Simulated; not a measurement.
# Single-point calculation of Cu₁₀N (part 1 of 2)

The run: single-point calculation of Cu₁₀N (slab, 11 atoms in the cell). Method and program: DFT, PBEsol, plane waves, PAW, no spin polarisation.

The structure derives from a Materials Project entry.

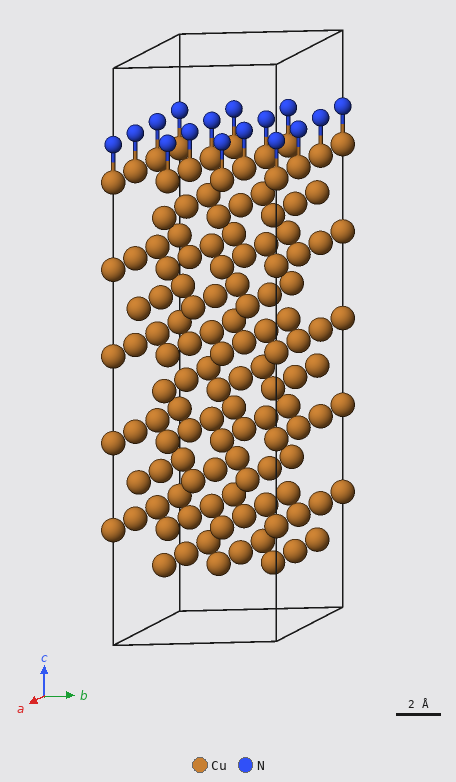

*The structure (ball-and-stick view of the 3 × 3 repeat of the cell, with the vacuum cut short, seen slightly off an axis). An atom can appear more than once, as a periodic image.*

**The input**
```yaml
crystal:
  lattice:
    - [2.5197984277, 0.0, 0.0]
    - [-1.2598992139, 2.1822094508, 0.0]
    - [0.0, 0.0, 37.5293232684]
  atoms:
    - { symbol: Cu, position: [0.3333333333, 0.6666666667, 0.2264895623] }
    - { symbol: Cu, position: [0.0, 0.0, 0.2813483638] }
    - { symbol: Cu, position: [0.6666666667, 0.3333333333, 0.3362071653] }
    - { symbol: Cu, position: [0.0, 0.0, 0.3910659668] }
    - { symbol: Cu, position: [0.3333333333, 0.6666666667, 0.4459247684] }
    - { symbol: Cu, position: [0.0, 0.0, 0.5003840998] }
    - { symbol: Cu, position: [0.6666666667, 0.3333333333, 0.5550657435] }
    - { symbol: Cu, position: [0.0, 0.0, 0.6096296859] }
    - { symbol: Cu, position: [0.3333333333, 0.6666666667, 0.66419462] }
    - { symbol: Cu, position: [0.0, 0.0, 0.7196287001] }
    - { symbol: "N", position: [0.0, 0.0, 0.7674030479] }
basis:
  ecutwfc: 420
kpoints:
  mp_grid: { grid: [4, 4, 1] }
hamiltonian:
  xc: pbesol
scf:
  occupations: { method: gaussian, width: 0.1 }
output:
  forces: true
  eigenvalues: true
efield:
  axis: 3
  dipole_correction: true
  ramp_width: 0.04
```

Machine: 2 threads of Intel Xeon @ 2.50GHz (Skylake/Cascade Lake), 189 GiB of memory available, shared host.

Command:
```bash
dft run input.yaml --threads 2 --pin off --max-ram 5120MiB --backend cpu --events-out ev --progress --plain --runs-dir out
```

**What the program printed**
```
Engine: dft, x86_64-unknown-linux-gnu
Pseudopotentials: kind: paw
Pseudopotential: Cu, paw, valence charge 19, recommended cutoff 420 eV (normal), Cu.paw
Pseudopotential: N, paw, valence charge 5, recommended cutoff 420 eV (normal), N.paw
Functional definition: PBEsol
  exchange = pbesol_x
  correlation = pbesol_c
Crystal: 11 atoms, lattice volume = 206.364 Å³
Basis set: ecut = 420 eV, 4079 PW (Γ), exchange–correlation on 36×36×512 points (8 copies of the dense FFT grid, shifted against one another)
Bands: 117, of which v1, the nominal top of the filled ones, is band 98 counted from 1 (97 counted from 0)
Symmetry: 6 space group operations
Space group: P3m1 (ITA 156), of the structure as read, at distance tolerance 5.9e-5 Å
k-points: 4 of 16 (time reversal used)
Non-local potential: Cu, projectors of the file, l = 0: 3, l = 1: 2, l = 2: 3, l = 3: 1
Non-local potential: N, projectors of the file, l = 0: 2, l = 1: 2, l = 2: 1
PAW form: soft (Blöchl's): semilocal exchange-correlation on the pseudo side does not see the compensation charge
PAW frozen core: Cu, regenerated for the run's functional, and the local potential with it (the file was generated under x = pbe(κ = 0.804, μ = 0.2195149727645171), c = pbe(β = 0.06672455060314922))
PAW frozen core: N, regenerated for the run's functional, and the local potential with it (the file was generated under x = pbe(κ = 0.804, μ = 0.2195149727645171), c = pbe(β = 0.06672455060314922))
PAW one-centre angular grid: Cu, 590 points (default); XC on 64 Gauss nodes
PAW one-centre angular grid: N, 110 points (default); XC on 64 Gauss nodes
Initial density: superposition of atomic densities (neutral atoms: chi_scale 0, normalization atom), corrected by the library's trained network
Initial wavefunctions: pseudopotential atomic-orbital guess
Functional: x = pbesol(κ = 0.804, μ = 0.12345679012345678), c = pbesol(β = 0.046)
SCF iter   1: F=—  HF=-66260.258894 eV  |F-HF|=—  |Δ(HF+E_count)|=         —  Δρ=3.59e-2  dr2=4.08e1  ethr=1.77e-3  p=-0.067 e·Å  D=-5.91e-2 V/Å  ΔV_dip=2.22 eV  dr2_dipole=3.64e1  V_vac-E_F(+/−)=7.06/4.84 eV  ⟨swp⟩=6.5  Hψ=1830  notcnv=0  defer=23
efield: sawtooth ramp at fractional position 0.9769 (placed from the atoms, in the widest stretch of the axis that holds none; the zero of the levels goes with the place), width 0.0400; the density the first Hamiltonian is built on has a dipole p = -0.067 e·Å; the dipole correction subtracts the counter field D = -5.91e-2 V/Å, which shifts the + side's vacuum level by +2.22 eV against the − side's; the planar-averaged density in the ramp window peaks in size at 3.7e-5 e/Å³
preconditioner: auto → LDOS  [insulator: Δε(μ)=0.101 eV  Ē_g=9.314 eV  σ=0.100 eV  W_gap=0.52  n_scr=32 (ndim 8)  ℏωp=27.7 eV  f_vac=0.395  D(μ)=7.29/eV (n_scr^D=30)  ε∞_Penn≈9.9  β→1.0]
SCF iter   2: F=—  HF=-66261.550973 eV  |F-HF|=—  |Δ(HF+E_count)|=    1.29e0  Δρ=7.63e-2  dr2=1.66e2  ethr=1.77e-3  p=-0.082 e·Å  D=-7.17e-2 V/Å  ΔV_dip=2.69 eV  dr2_dipole=1.31e2  V_vac-E_F(+/−)=7.93/5.24 eV  ⟨swp⟩=2.8  Hψ=801  notcnv=0  defer=47  recentre
SCF iter   3: F=—  HF=-66260.003786 eV  |F-HF|=—  |Δ(HF+E_count)|=    1.55e0  Δρ=1.10e-2  dr2=1.77e0  ethr=1.77e-3  p=-0.077 e·Å  D=-6.79e-2 V/Å  ΔV_dip=2.55 eV  dr2_dipole=1.25e0  V_vac-E_F(+/−)=7.55/5.01 eV  ⟨swp⟩=2.0  Hψ=750  notcnv=0  defer=47
SCF iter   4: F=—  HF=-66259.987459 eV  |F-HF|=—  |Δ(HF+E_count)|=   1.63e-2  Δρ=7.48e-3  dr2=1.15e0  ethr=9.07e-4  p=-0.078 e·Å  D=-6.88e-2 V/Å  ΔV_dip=2.58 eV  dr2_dipole=7.33e-1  V_vac-E_F(+/−)=7.60/5.02 eV  ⟨swp⟩=2.0  Hψ=564  notcnv=0  defer=47
SCF iter   5: F=—  HF=-66259.999884 eV  |F-HF|=—  |Δ(HF+E_count)|=   1.24e-2  Δρ=1.24e-2  dr2=4.26e0  ethr=5.90e-4  p=-0.082 e·Å  D=-7.19e-2 V/Å  ΔV_dip=2.70 eV  dr2_dipole=3.65e0  V_vac-E_F(+/−)=7.77/5.07 eV  ⟨swp⟩=2.0  Hψ=438  notcnv=0  defer=47  recentre
SCF iter   6: F=—  HF=-66259.979064 eV  |F-HF|=—  |Δ(HF+E_count)|=   2.08e-2  Δρ=1.72e-3  dr2=7.51e-2  ethr=5.90e-4  p=-0.082 e·Å  D=-7.22e-2 V/Å  ΔV_dip=2.71 eV  dr2_dipole=3.49e-2  V_vac-E_F(+/−)=7.75/5.04 eV  ⟨swp⟩=1.5  Hψ=563  notcnv=0  defer=47
SCF iter   7: F=—  HF=-66259.978986 eV  |F-HF|=—  |Δ(HF+E_count)|=   7.83e-5  Δρ=2.91e-3  dr2=2.73e-1  ethr=3.85e-5  p=-0.083 e·Å  D=-7.25e-2 V/Å  ΔV_dip=2.72 eV  dr2_dipole=1.96e-1  V_vac-E_F(+/−)=7.77/5.05 eV  ⟨swp⟩=1.8  Hψ=483  notcnv=0  defer=47
SCF iter   8: F=—  HF=-66259.978360 eV  |F-HF|=—  |Δ(HF+E_count)|=   6.26e-4  Δρ=1.41e-3  dr2=4.72e-2  ethr=3.85e-5  p=-0.084 e·Å  D=-7.40e-2 V/Å  ΔV_dip=2.78 eV  dr2_dipole=4.31e-2  V_vac-E_F(+/−)=7.84/5.06 eV  ⟨swp⟩=1.2  Hψ=484  notcnv=0  defer=47
SCF iter   9: F=—  HF=-66259.979214 eV  |F-HF|=—  |Δ(HF+E_count)|=   8.55e-4  Δρ=3.04e-3  dr2=3.88e-1  ethr=2.42e-5  p=-0.086 e·Å  D=-7.50e-2 V/Å  ΔV_dip=2.82 eV  dr2_dipole=3.55e-1  V_vac-E_F(+/−)=7.87/5.05 eV  ⟨swp⟩=1.2  Hψ=449  notcnv=0  defer=47  recentre
SCF iter  10: F=—  HF=-66259.978151 eV  |F-HF|=—  |Δ(HF+E_count)|=   1.06e-3  Δρ=5.49e-4  dr2=1.10e-2  ethr=2.42e-5  p=-0.086 e·Å  D=-7.55e-2 V/Å  ΔV_dip=2.83 eV  dr2_dipole=9.99e-3  V_vac-E_F(+/−)=7.89/5.06 eV  ⟨swp⟩=1.2  Hψ=458  notcnv=0  defer=47
SCF iter  11: F=—  HF=-66259.978228 eV  |F-HF|=—  |Δ(HF+E_count)|=   7.64e-5  Δρ=3.70e-4  dr2=2.31e-3  ethr=5.64e-6  p=-0.086 e·Å  D=-7.56e-2 V/Å  ΔV_dip=2.84 eV  dr2_dipole=1.74e-3  V_vac-E_F(+/−)=7.90/5.06 eV  ⟨swp⟩=1.0  Hψ=452  notcnv=0  defer=47
SCF iter  12: F=—  HF=-66259.978263 eV  |F-HF|=—  |Δ(HF+E_count)|=   3.52e-5  Δρ=2.26e-4  dr2=5.53e-4  ethr=1.18e-6  p=-0.086 e·Å  D=-7.57e-2 V/Å  ΔV_dip=2.84 eV  dr2_dipole=3.47e-4  V_vac-E_F(+/−)=7.90/5.06 eV  ⟨swp⟩=1.2  Hψ=422  notcnv=0  defer=47
SCF iter  13: F=—  HF=-66259.978257 eV  |F-HF|=—  |Δ(HF+E_count)|=   5.77e-6  Δρ=1.14e-4  dr2=4.83e-5  ethr=2.84e-7  p=-0.086 e·Å  D=-7.58e-2 V/Å  ΔV_dip=2.85 eV  dr2_dipole=5.77e-6  V_vac-E_F(+/−)=7.90/5.06 eV  ⟨swp⟩=1.5  Hψ=468  notcnv=0  defer=47
SCF iter  14: F=—  HF=-66259.978301 eV  |F-HF|=—  |Δ(HF+E_count)|=   4.40e-5  Δρ=1.17e-4  dr2=5.67e-5  ethr=2.47e-8  p=-0.086 e·Å  D=-7.58e-2 V/Å  ΔV_dip=2.84 eV  dr2_dipole=2.67e-5  V_vac-E_F(+/−)=7.90/5.06 eV  ⟨swp⟩=2.0  Hψ=646  notcnv=0  defer=47
SCF iter  15: F=—  HF=-66259.978300 eV  |F-HF|=—  |Δ(HF+E_count)|=   7.76e-7  Δρ=5.48e-5  dr2=1.14e-5  ethr=2.47e-8  p=-0.086 e·Å  D=-7.57e-2 V/Å  ΔV_dip=2.84 eV  dr2_dipole=1.11e-6  V_vac-E_F(+/−)=7.90/5.06 eV  ⟨swp⟩=2.0  Hψ=498  notcnv=0  defer=47
SCF iter  16: F=—  HF=-66259.978302 eV  |F-HF|=—  |Δ(HF+E_count)|=   1.55e-6  Δρ=4.99e-5  dr2=1.91e-5  ethr=5.86e-9  p=-0.086 e·Å  D=-7.57e-2 V/Å  ΔV_dip=2.84 eV  dr2_dipole=1.65e-5  V_vac-E_F(+/−)=7.90/5.06 eV  ⟨swp⟩=2.2  Hψ=638  notcnv=0  defer=47  recentre
SCF iter  17: F=—  HF=-66259.978302 eV  |F-HF|=—  |Δ(HF+E_count)|=   3.36e-8  Δρ=2.89e-5  dr2=3.06e-6  ethr=5.86e-9  p=-0.086 e·Å  D=-7.57e-2 V/Å  ΔV_dip=2.84 eV  dr2_dipole=7.72e-7  V_vac-E_F(+/−)=7.90/5.06 eV  ⟨swp⟩=2.0  Hψ=566  notcnv=0  defer=47
SCF iter  18: F=—  HF=-66259.978302 eV  |F-HF|=—  |Δ(HF+E_count)|=   6.32e-7  Δρ=1.20e-5  dr2=6.07e-7  ethr=1.57e-9  p=-0.086 e·Å  D=-7.57e-2 V/Å  ΔV_dip=2.84 eV  dr2_dipole=3.64e-8  V_vac-E_F(+/−)=7.90/5.06 eV  ⟨swp⟩=2.2  Hψ=622  notcnv=0  defer=47
SCF iter  19: F=—  HF=-66259.978303 eV  |F-HF|=—  |Δ(HF+E_count)|=   4.78e-7  Δρ=5.82e-6  dr2=1.00e-7  ethr=3.11e-10  p=-0.086 e·Å  D=-7.57e-2 V/Å  ΔV_dip=2.84 eV  dr2_dipole=7.94e-12  V_vac-E_F(+/−)=7.90/5.06 eV  ⟨swp⟩=2.0  Hψ=595  notcnv=0  defer=47
SCF iter  20: F=—  HF=-66259.978303 eV  |F-HF|=—  |Δ(HF+E_count)|=   1.39e-7  Δρ=4.89e-6  dr2=1.84e-7  ethr=5.13e-11  p=-0.086 e·Å  D=-7.57e-2 V/Å  ΔV_dip=2.84 eV  dr2_dipole=1.56e-7  V_vac-E_F(+/−)=7.90/5.06 eV  ⟨swp⟩=15.0  Hψ=2627  notcnv=0  recentre
SCF iter  21: F=-66259.978303 eV  HF=-66259.978303 eV  |F-HF|=5.84e-8  |Δ(HF+E_count)|=   1.99e-8  Δρ=3.35e-6  dr2=5.13e-8  ethr=5.13e-11  p=-0.086 e·Å  D=-7.57e-2 V/Å  ΔV_dip=2.84 eV  dr2_dipole=2.02e-8  V_vac-E_F(+/−)=7.90/5.06 eV  ⟨swp⟩=4.2  Hψ=1660  notcnv=0
SCF 1 converged in 21 iterations: F = -66259.978303 eV  dr2 = 5.13e-8
  greatest PAW one-centre occupation: 1.000 electrons in one spin orbital (limit 2), on the Cu atom at site 0 (counted from 0), in its partial waves of l = 0
```

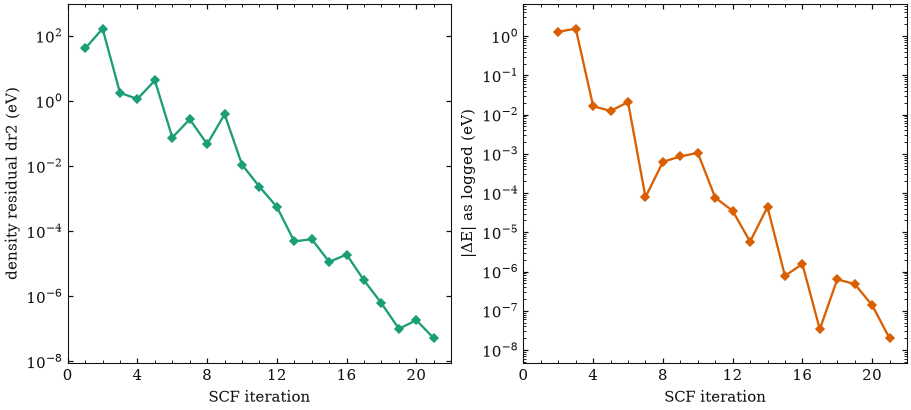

*Convergence of the self-consistent field: density residual dr2 and size of the energy change against the SCF iteration.*

The residual falls unevenly and jumps up by a factor of two or more 4 times on the way down.

```
SCF converged after 21 iterations
Free energy (F): -66259.978303 eV
Harris-Foulkes:  -66259.978303 eV  (|F-HF|=5.84e-8)
Internal energy: -66259.906001 eV  (E = F + TS)
E sigma→0 (E₀):  -66259.942152 eV
Entropy (-TS):   -0.072302 eV (-6.573 meV/atom)
Fermi energy:    7.198940 eV
Dipole field:    D = -0.075882 V/Å  (p = -0.086539 e·Å, saw-weighted, corrected)
Work function:   Φ+ = 7.9033 eV   Φ− = 5.0555 eV
Levels:          The Fermi level and band energies are counted from a zero that moves with the ramp; work functions are not
```

Cost: the run behind this (11 atoms in its input) took 19 s on 2 threads of Intel Xeon at 2.5 GHz (Skylake/Cascade Lake). The machine was shared, so the time is rough. The program was a development build.
